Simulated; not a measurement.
# NaF: the dielectric function

Villiaumite (NaF), space group Fm3̄m (No. 225), with a = 4.640 Å. The response was computed with PBE, from independent transitions between the bands, on a mesh of 12 × 12 × 12 k-points, with Gaussian lines of 0.25 eV full width.

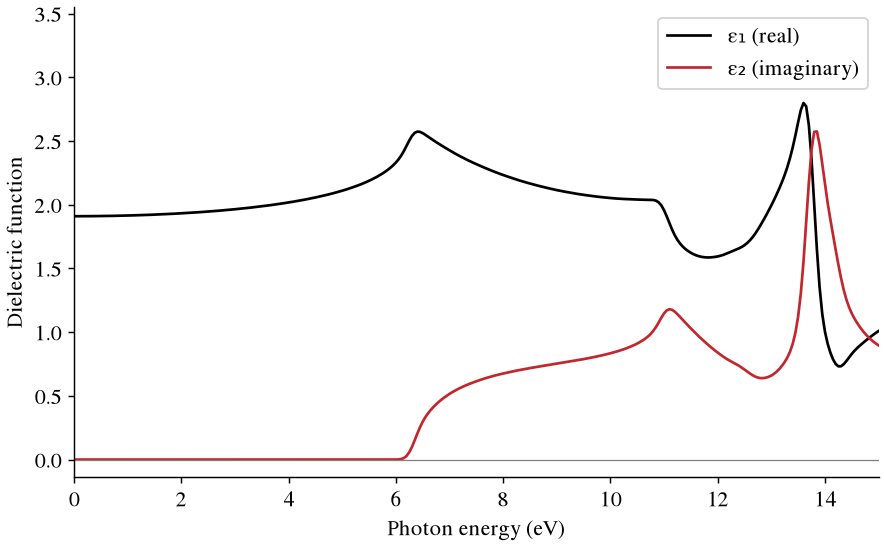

With the ions held still, the dielectric constant at zero frequency is 1.91; its root, 1.38, is the refractive index between the lattice vibrations and the gap. ε₂ is largest at 13.8 eV, where it reaches 2.58, with a further clear peak at 11.1 eV. ε₁ stays positive throughout the range shown. The smallest vertical gap on the mesh is 6.29 eV.

Weak waves in the curves can still stem from the k-mesh. No excitons are included, and in a crystal with so wide a gap they dominate the measured onset. Local fields are left out too. The gap of PBE is as a rule too small: direct transitions that show just above it here may need more energy in the real crystal.

Measured cost: 2.4 s on 4 threads of Arm Neoverse V2, shared host (SCF and optical response, PBE, NaF, 2 atoms, k-mesh 8×8×8, cutoff 420 eV, dense mesh 12×12×12).
